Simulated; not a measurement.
# N on a SiC(100) slab cut from the P6_3mc phase: a line through a two-coordinate scan, part 4 of 4

How does the energy of N on a SiC(100) slab cut from the P6_3mc phase (8 atoms of substrate and one adsorbate in a 1 × 1 cell) vary with height of N9 above the plane of C8, at position of N9 along the diagonal of the surface cell, from above C8 = 1.47 Å?

DFT LDA, scalar-relativistic, plane waves, PAW. Earlier steps stand in the parts before.

## Step 8: Point (1.47 Å, 3.23 Å)

File input.yaml:

```yaml
crystal:
  lattice:
    - [3.0563072972, 0.0, 0.0]
    - [0.0, 5.0163291782, 0.0]
    - [0.0, 0.0, 20.4250251279]
  atoms:
    - { symbol: Si, position: [0.0, 0.9953970936, 0.1958381924] }
    - { symbol: C, position: [0.0, 0.6196029064, 0.1958381924] }
    - { symbol: Si, position: [0.5, 0.4953970936, 0.2390342185] }
    - { symbol: C, position: [0.5, 0.1196029064, 0.2390342185] }
    - { symbol: Si, position: [0.5, 0.9933394627, 0.3292347769] }
    - { symbol: C, position: [0.5, 0.6245248131, 0.3294620292] }
    - { symbol: Si, position: [0.0, 0.4657447869, 0.3562293512] }
    - { symbol: C, position: [0.0, 0.1236384371, 0.3635258748] }
    - { symbol: "N", position: [0.25, 0.3736384371, 0.5216652152], spin: 3.0 }
basis:
  ecutwfc: 420
kpoints:
  mp_grid: { grid: [9, 6, 1] }
hamiltonian:
  xc: lda
  pseudopotentials: { kind: paw, paw: { folder: soft_1 } }
scf:
  occupations: { method: gaussian, width: 0.05 }
output:
  forces: true
  eigenvalues: true
  populations: true
magnetization:
  spin_polarized: true
efield:
  axis: 3
  dipole_correction: true
  ramp_width: 0.04
```

The run is started by

```sh
dft run input.yaml --threads 1 --pin off --max-ram 3072MiB --backend cpu --events-out ev --progress --plain --runs-dir out
```

The program printed, shortened:

```text
Warning: <dir> the record states the generating functional pbe (its physics header spells it `PBE`), which answers neither for hamiltonian.xc's functional nor for the lda family's — results may be inconsistent (PPs are generated against a specific XC)
[...]
Warning: RAYON_NUM_THREADS=1 ignored (pool sized by the plan → 1); use --threads N
[...]
Pseudopotentials: kind: paw
Pseudopotential: Si, paw, valence charge 4, recommended cutoff 420 eV (normal), <dir>
Pseudopotential: C, paw, valence charge 4, recommended cutoff 420 eV (normal), <dir>
[...]
  atom   6  C      0.00119702    -0.01134774    -0.04005813
  atom   7  Si     0.01425533     0.06578465     0.23104974
  atom   8  C     -0.00230591    -0.03631707    -0.05753785
[...]
--- Band table (eV; the first three rows and the last of 56) ---
[...]
--- Löwdin populations: 9 sites ---
  site symbol       q [e]    m [muB]
     0     Si      3.1028    -0.0012
     1      C      4.8152     0.0139
     2     Si      3.0281    -0.0010
     3      C      4.8889     0.0053
     4     Si      2.9443    -0.0009
     5      C      4.9336     0.0025
     6     Si      2.9645    -0.0154
     7      C      4.8852     0.0477
     8      N      5.0235     2.9480
  spilling = 0.011186 (of n_electrons = 37.000000)
```

Wall time 68 s (1 thread of Intel Xeon Platinum 8488C (Sapphire Rapids), shared host); peak memory 0.71 GiB.

Read from this run: gap on the mesh 0.21 eV (a mesh can miss band crossings, so it may be none); dipole along +c -0.037 e·Å per cell.

## Step 9: The line in numbers

What follows sums up all 4 parts.

```
height of N9 above the plane of C8 (Å)  step  energy (eV)  slope (eV per Å)  band gap on the k-mesh (eV)  magnetic moment (μB per cell)  dipole moment (e·Å)
                                  0.89     3         2.87             −17.7                         0.23                           1.00               −0.137
                                  1.26     4         0.00              −0.9                         0.27                           1.00               −0.163
                                  1.63     5         0.63               3.2                         0.18                           1.00               −0.173
                                  2.03     6         1.78               1.2                         0.00                           2.48               −0.116
                                  2.53     7         2.11               0.5                         0.13                           3.00               −0.071
                                  3.23     8         2.33               0.2                         0.21                           3.00               −0.037
```

Energies count from the lowest point of the line. Slopes come from the forces (and the stress, where the cell changes), not from differences of energies.

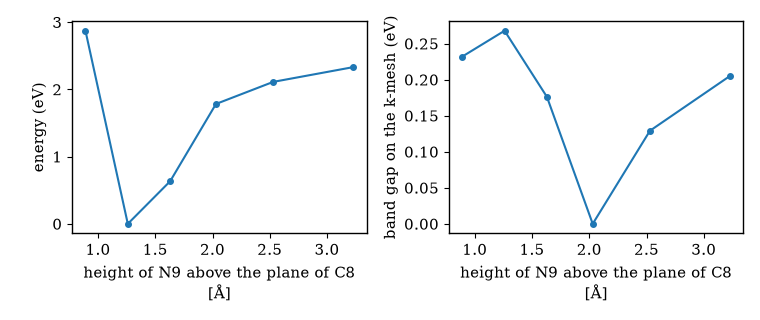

Energy and band gap on the k-mesh along the line.

In words: The lowest point of the line is at 1.26 Å. The highest point computed, at 0.89 Å, lies 2.87 eV above the lowest. The gap on the mesh reads zero on part of the line; semilocal functionals close small gaps early. This is one cut through a surface in two coordinates; the map's lowest point lies off it. Between some neighbouring points the energy changes steeply, from close contacts of the rigid frames or a change of state; the map doesn't tell which. The host is rigid and the atom is kept to this plane, so wells and barriers of the map are not those of diffusion. The gap on the mesh closes on part of the grid. Where forces pass 15 eV/Å atoms stand far too close, the PAW spheres overlap strongly and those numbers are rough.
